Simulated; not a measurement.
**Run report: Ti, single-point calculation**

- system: Ti (slab, 8 atoms in the cell)
- method: DFT, PBEsol, plane waves, PAW, no spin polarisation

The structure derives from a Materials Project entry. Figures and captions count atoms from 1; the log counts them from 0 in places.

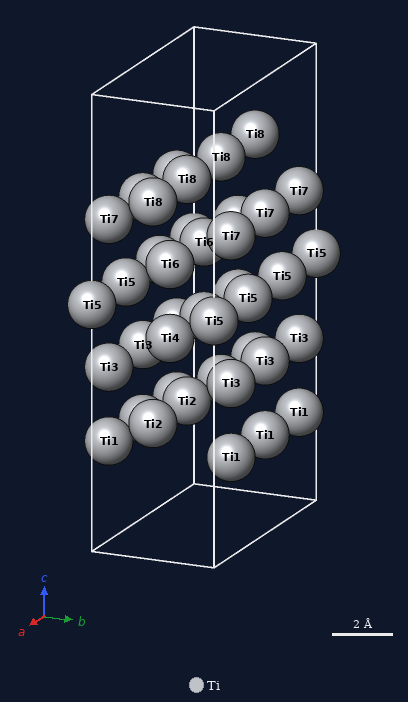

Fig. 1: The structure as given in the input (spheres-only view of the 3 × 1 repeat of the cell, with the vacuum cut short, seen slightly off an axis; atoms are numbered from 1 in the order of the input).

Input:
```yaml
crystal:
  lattice:
    - [2.7987936497, 0.0, 0.0]
    - [0.0, 4.5152900626, 0.0]
    - [0.0, 0.0, 24.124163766]
  atoms:
    - { symbol: Ti, position: [0.5, 0.0, 0.3108916053] }
    - { symbol: Ti, position: [0.0, 0.5, 0.3649225752] }
    - { symbol: Ti, position: [0.5, 0.0, 0.4189535451] }
    - { symbol: Ti, position: [0.5, 0.5, 0.472984515] }
    - { symbol: Ti, position: [0.0, 0.0, 0.527015485] }
    - { symbol: Ti, position: [0.5, 0.5, 0.5810464549] }
    - { symbol: Ti, position: [0.5, 0.0, 0.6350774248] }
    - { symbol: Ti, position: [0.0, 0.5, 0.6891083947] }
basis:
  ecutwfc: "600 eV"
kpoints:
  mp_grid: { grid: [12, 8, 1] }
hamiltonian:
  xc: pbesol
scf:
  occupations: { method: gaussian, width: 0.1 }
output:
  forces: true
  eigenvalues: true
  stress: true
efield:
  axis: 3
  dipole_correction: true
  ramp_width: 0.04
```

Hardware: 1 thread of Arm Neoverse V2, 24 GiB of memory available, shared host.

Launched with:
```bash
dft run input.yaml --threads 1 --pin off --max-ram 2560MiB --backend cpu --events-out ev --progress --plain --runs-dir out
```

Log:
```
Engine: dft, aarch64-unknown-linux-gnu
Pseudopotentials: kind: paw
Pseudopotential: Ti, paw, valence charge 12, recommended cutoff 420 eV (normal), Ti.paw
Functional definition: PBEsol
  exchange = pbesol_x
  correlation = pbesol_c
Crystal: 8 atoms, lattice volume = 304.866 Å³
Basis set: ecut = 600 eV, 10225 PW (Γ), exchange–correlation on 48×80×400 points (8 copies of the dense FFT grid, shifted against one another)
Bands: 58, of which v1, the nominal top of the filled ones, is band 48 counted from 1 (47 counted from 0)
Symmetry: 4 space group operations
Space group: Pmm2 (ITA 25), of the structure as read, at distance tolerance 6.7e-5 Å
k-points: 35 of 96
Non-local potential: Ti, projectors of the file, l = 0: 3, l = 1: 2, l = 2: 3, l = 3: 1
PAW form: soft (Blöchl's): semilocal exchange-correlation on the pseudo side does not see the compensation charge
PAW frozen core: Ti, regenerated for the run's functional, and the local potential with it (the file was generated under x = pbe(κ = 0.804, μ = 0.2195149727645171), c = pbe(β = 0.06672455060314922))
PAW one-centre angular grid: Ti, 590 points (default); XC on 64 Gauss nodes
Initial density: superposition of atomic densities (neutral atoms: chi_scale 0, normalization atom), corrected by the library's trained network
Initial wavefunctions: pseudopotential atomic-orbital guess
Functional: x = pbesol(κ = 0.804, μ = 0.12345679012345678), c = pbesol(β = 0.046)
SCF iter   1: F=—  HF=-19787.508233 eV  |F-HF|=—  |Δ(HF+E_count)|=         —  Δρ=9.20e-3  dr2=1.64e0  ethr=1.77e-3  p=0.011 e·Å  D=6.54e-3 V/Å  ΔV_dip=-0.16 eV  dr2_dipole=6.08e-1  V_vac-E_F(+/−)=3.61/3.77 eV  ⟨swp⟩=9.4  Hψ=9339  notcnv=0
efield: sawtooth ramp at fractional position 0.9800 (placed from the atoms, in the widest stretch of the axis that holds none; the zero of the levels goes with the place), width 0.0400; the density the first Hamiltonian is built on has a dipole p = 0.011 e·Å; the dipole correction subtracts the counter field D = 6.54e-3 V/Å, which shifts the + side's vacuum level by -0.16 eV against the − side's; the planar-averaged density in the ramp window peaks in size at 9.7e-5 e/Å³
preconditioner: auto → LDOS  [metal: Δε(μ)=0.017 eV  Ē_g=2.245 eV  σ=0.100 eV  W_gap=0.10  n_scr=44 (ndim 8)  ℏωp=12.0 eV  f_vac=0.482  D(μ)=11.42/eV (n_scr^D=74)  β→1.0]
SCF iter   2: F=—  HF=-19787.461514 eV  |F-HF|=—  |Δ(HF+E_count)|=   4.67e-2  Δρ=5.56e-3  dr2=2.81e-1  ethr=1.71e-3  p=-0.003 e·Å  D=-1.60e-3 V/Å  ΔV_dip=0.04 eV  dr2_dipole=5.62e-2  V_vac-E_F(+/−)=3.46/3.42 eV  ⟨swp⟩=2.3  Hψ=2634  notcnv=0  defer=63
SCF iter   3: F=—  HF=-19787.449413 eV  |F-HF|=—  |Δ(HF+E_count)|=   1.21e-2  Δρ=8.97e-4  dr2=8.85e-3  ethr=2.93e-4  p=-0.004 e·Å  D=-2.12e-3 V/Å  ΔV_dip=0.05 eV  dr2_dipole=4.80e-3  V_vac-E_F(+/−)=3.52/3.47 eV  ⟨swp⟩=2.1  Hψ=2316  notcnv=0  defer=63
SCF iter   4: F=—  HF=-19787.450114 eV  |F-HF|=—  |Δ(HF+E_count)|=   7.01e-4  Δρ=5.44e-4  dr2=1.04e-3  ethr=9.21e-6  p=-0.003 e·Å  D=-1.90e-3 V/Å  ΔV_dip=0.05 eV  dr2_dipole=3.29e-5  V_vac-E_F(+/−)=3.50/3.45 eV  ⟨swp⟩=2.3  Hψ=2728  notcnv=0  defer=63
SCF iter   5: F=—  HF=-19787.449992 eV  |F-HF|=—  |Δ(HF+E_count)|=   1.22e-4  Δρ=1.46e-4  dr2=1.14e-4  ethr=1.08e-6  p=-0.003 e·Å  D=-1.90e-3 V/Å  ΔV_dip=0.05 eV  dr2_dipole=2.16e-5  V_vac-E_F(+/−)=3.50/3.45 eV  ⟨swp⟩=2.2  Hψ=2606  notcnv=0  defer=63
SCF iter   6: F=—  HF=-19787.450037 eV  |F-HF|=—  |Δ(HF+E_count)|=   4.52e-5  Δρ=7.78e-5  dr2=2.37e-5  ethr=1.18e-7  p=-0.003 e·Å  D=-1.72e-3 V/Å  ΔV_dip=0.04 eV  dr2_dipole=1.47e-8  V_vac-E_F(+/−)=3.50/3.46 eV  ⟨swp⟩=3.1  Hψ=3991  notcnv=0  defer=63
SCF iter   7: F=—  HF=-19787.449949 eV  |F-HF|=—  |Δ(HF+E_count)|=   8.82e-5  Δρ=2.42e-5  dr2=3.28e-6  ethr=2.46e-8  p=-0.003 e·Å  D=-1.69e-3 V/Å  ΔV_dip=0.04 eV  dr2_dipole=2.51e-7  V_vac-E_F(+/−)=3.50/3.46 eV  ⟨swp⟩=2.0  Hψ=2857  notcnv=0  defer=63
SCF iter   8: F=—  HF=-19787.449950 eV  |F-HF|=—  |Δ(HF+E_count)|=   8.11e-7  Δρ=8.56e-6  dr2=2.76e-7  ethr=3.42e-9  p=-0.003 e·Å  D=-1.67e-3 V/Å  ΔV_dip=0.04 eV  dr2_dipole=4.14e-8  V_vac-E_F(+/−)=3.50/3.46 eV  ⟨swp⟩=2.1  Hψ=2573  notcnv=0  defer=63
SCF iter   9: F=-19787.449950 eV  HF=-19787.449950 eV  |F-HF|=7.99e-9  |Δ(HF+E_count)|=   1.34e-7  Δρ=2.89e-6  dr2=4.05e-8  ethr=1.04e-10  p=-0.003 e·Å  D=-1.66e-3 V/Å  ΔV_dip=0.04 eV  dr2_dipole=2.38e-9  V_vac-E_F(+/−)=3.50/3.46 eV  ⟨swp⟩=15.1  Hψ=9330  notcnv=0
SCF 1 converged in 9 iterations: F = -19787.449950 eV  dr2 = 4.05e-8
  greatest PAW one-centre occupation: 0.999 electrons in one spin orbital (limit 2), on the Ti atom at site 4 (counted from 0), in its partial waves of l = 0
```

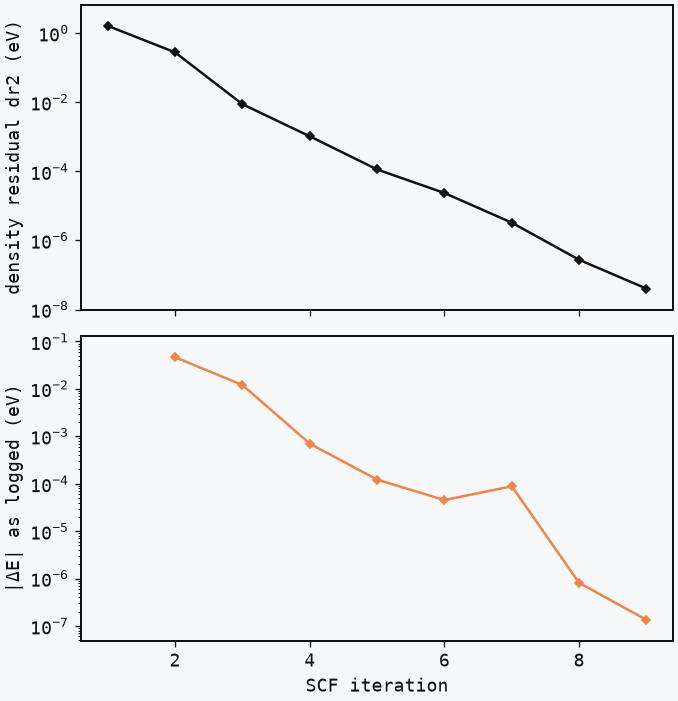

Fig. 2: Convergence of the self-consistent field: density residual dr2 and size of the energy change against the SCF iteration. The residual falls at every step.

```
SCF converged after 9 iterations
Free energy (F): -19787.449950 eV
Harris-Foulkes:  -19787.449950 eV  (|F-HF|=7.99e-9)
Internal energy: -19787.387177 eV  (E = F + TS)
E sigma→0 (E₀):  -19787.418563 eV
Entropy (-TS):   -0.062773 eV (-7.847 meV/atom)
Fermi energy:    4.181511 eV
Dipole field:    D = -0.001712 V/Å  (p = -0.002884 e·Å, saw-weighted, corrected)
Work function:   Φ+ = 3.4955 eV   Φ− = 3.4542 eV
Levels:          The Fermi level and band energies are counted from a zero that moves with the ramp; work functions are not
--- Per-component energies (eV) ---
  E_band       = -2122.607660
  E_kinetic    = 2177.959455
  E_local      = -92197.406231  (includes V_loc(G=0)·N_el)
  E_nonlocal   = 80.409455
  E_hartree    = 45075.911828
  E_xc         = -769.923788
  E_vxc        = -967.157880  (∫ρ·V_xc dr)
  E_paw        = -8182.447106  (= ΣΔE_a)
  E_vpaw       = -1368.219190  (= ΣTr[D̂ρ^β])
  E_aug_tail   = 0.000195  (compensation charges beyond the density's cutoff)
  E_efield     = 0.000002  (sawtooth field / dipole correction)
  E_vefield    = 0.000005  (∫n·V_field dr)
  E_ewald      = 34026.993939
  E_core_change = 1.115074  (= ΣΔE_core)
  E_smearing   = -0.062773  (= −TS)
  E_closure    = 0.000000  (closes the sum)
  Σ components = -19787.449950   (vs F -19787.449950, Δ=0.00e0)
--- Forces (eV/Å), atoms counted from 1 ---
  atom   1  Ti     0.00000000     0.00000000     0.33923572
  atom   2  Ti     0.00000000     0.00000000    -0.03756236
  atom   3  Ti     0.00000000     0.00000000    -0.27263819
  atom   4  Ti     0.00000000     0.00000000    -0.09774839
  atom   5  Ti     0.00000000     0.00000000    -0.05424398
  atom   6  Ti     0.00000000     0.00000000     0.64669200
  atom   7  Ti     0.00000000     0.00000000     0.31700444
  atom   8  Ti     0.00000000     0.00000000    -0.84065876
  max |Σ_I F_I| component: 8.05e-5 eV/Å
--- Stress (GPa, compression-positive) ---
       -2.310302       0.000000       0.000000
        0.000000      -2.841513       0.000000
        0.000000       0.000000      -1.262070
  P = ⅓ Tr σ = -2.1380 GPa (-21.380 kbar)
--- Band table (eV; the first three rows and the last of 35) ---
  k-point 0: bands = ["-52.6516", "-52.4697", "-52.2988", "-52.2894", "-52.1490", "-52.0544", "-51.9937", "-51.9111", "-29.2029", "-29.0935", "-29.0881", "-28.9655", "-28.8785", "-28.7633", "-28.7359", "-28.7319", "-28.6144", "-28.6053", "-28.5891", "-28.4866", "-28.4513", "-28.4133", "-28.3472", "-28.3284", "-28.2967", "-28.2439", "-28.1589", "-28.1308", "-28.1128", "-28.1049", "-28.0811", "-28.0182", "-1.6461", "-0.7846", "0.3388", "1.5045", "1.7934", "2.2011", "2.2577", "2.8196", "3.3132", "3.4127", "3.4521", "3.4904", "3.5743", "3.8406", "4.0472", "4.1512", "4.1969", "4.3532", "4.4462", "4.5496", "4.7636", "4.7787", "4.9194", "5.0647", "5.3433", "5.3448"]
  k-point 1: bands = ["-52.6513", "-52.4686", "-52.2981", "-52.2887", "-52.1458", "-52.0515", "-51.9977", "-51.9165", "-29.2100", "-29.1024", "-29.0732", "-28.9444", "-28.8736", "-28.8173", "-28.7636", "-28.6901", "-28.6199", "-28.5883", "-28.5667", "-28.4988", "-28.4482", "-28.3991", "-28.3473", "-28.3264", "-28.2958", "-28.2435", "-28.1584", "-28.1401", "-28.1343", "-28.0925", "-28.0845", "-28.0253", "-1.5085", "-0.6628", "0.4159", "1.4928", "1.7664", "2.1780", "2.2068", "2.7145", "3.1578", "3.2508", "3.5107", "3.6063", "3.7205", "3.8765", "4.0415", "4.1019", "4.2376", "4.3755", "4.5318", "4.6205", "4.7266", "4.7863", "4.8934", "5.0466", "5.4096", "5.4361"]
  k-point 2: bands = ["-52.6504", "-52.4659", "-52.2975", "-52.2857", "-52.1367", "-52.0456", "-52.0057", "-51.9312", "-29.2228", "-29.1206", "-29.0482", "-28.8988", "-28.8681", "-28.8424", "-28.8144", "-28.6813", "-28.5904", "-28.5861", "-28.5363", "-28.5116", "-28.4403", "-28.3801", "-28.3499", "-28.3192", "-28.2949", "-28.2424", "-28.1712", "-28.1574", "-28.1425", "-28.1014", "-28.0936", "-28.0330", "-1.1090", "-0.3083", "0.6338", "1.4285", "1.6444", "1.9941", "2.0802", "2.3876", "3.0970", "3.2583", "3.4261", "3.6513", "3.7096", "4.0055", "4.0652", "4.2134", "4.3473", "4.4693", "4.6015", "4.6278", "4.6844", "4.8053", "4.8894", "4.9900", "5.5020", "5.5789"]
  k-point 34: bands = ["-52.5858", "-52.3984", "-52.2341", "-52.2134", "-52.0550", "-51.9881", "-51.9306", "-51.9024", "-29.1382", "-29.1222", "-29.0401", "-29.0097", "-28.9810", "-28.9737", "-28.8989", "-28.8226", "-28.7554", "-28.7185", "-28.7023", "-28.6622", "-28.6608", "-28.5765", "-28.5646", "-28.5592", "-28.4810", "-28.4753", "-28.4590", "-28.4333", "-28.2539", "-28.1654", "-28.0672", "-28.0002", "1.5829", "1.8492", "2.0222", "2.1110", "2.2839", "2.5590", "2.6569", "3.0183", "3.0316", "3.0827", "3.0834", "3.2651", "3.5258", "3.5656", "3.9339", "4.1083", "4.4419", "4.7526", "4.7848", "4.9305", "5.0347", "5.1553", "5.1690", "5.2188", "5.3858", "5.4458"]
```

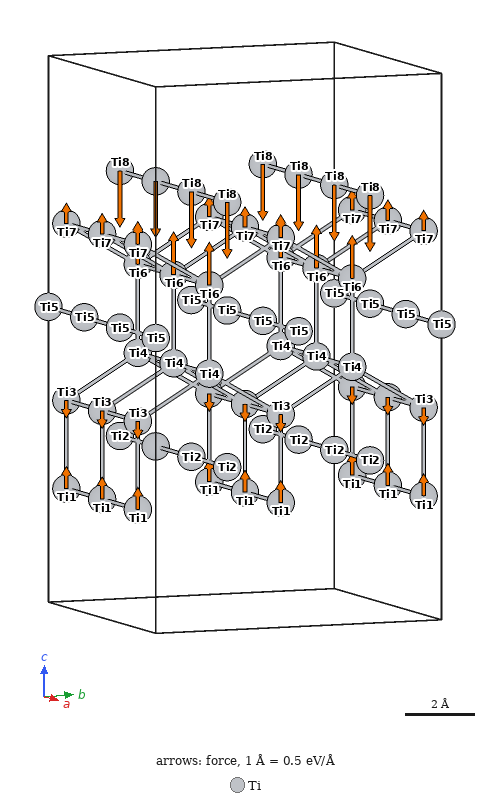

Fig. 3: Forces on the atoms as orange arrows (ball-and-stick view of the 3 × 2 repeat of the cell, with the vacuum cut short, seen slightly off an axis; atoms are numbered from 1 in the order of the input); the smallest are left out. The largest act on Ti8 (0.84 eV/Å); Ti6 (0.65 eV/Å); Ti1 (0.34 eV/Å); Ti7 (0.32 eV/Å), among others. The geometry is not a stationary point of this energy.

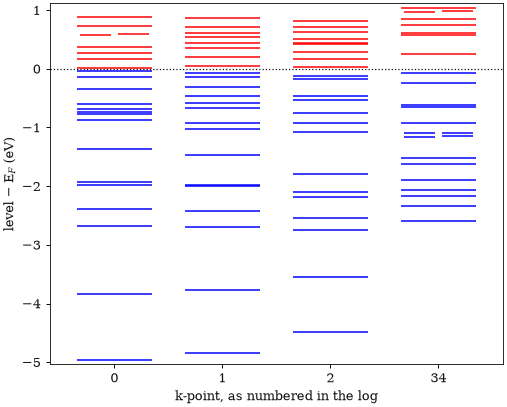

Fig. 4: Kohn–Sham levels near the Fermi level (dotted) at the few k-points that the log prints; levels within 0.02 eV of each other stand side by side. The system is metallic on the full mesh.

Key numbers:

```csv
quantity,value
outcome,converged
electrons treated,96
free energy,−19787.4499 eV
Fermi energy,4.182 eV
gap on the k-point mesh,none (metallic)
largest force (length of the vector),0.841 eV/Å
wall time,87 s
peak memory,0.98 GiB
```

Settings chosen away from the usual ones: basis.ecutwfc set to 600 eV (from 420).
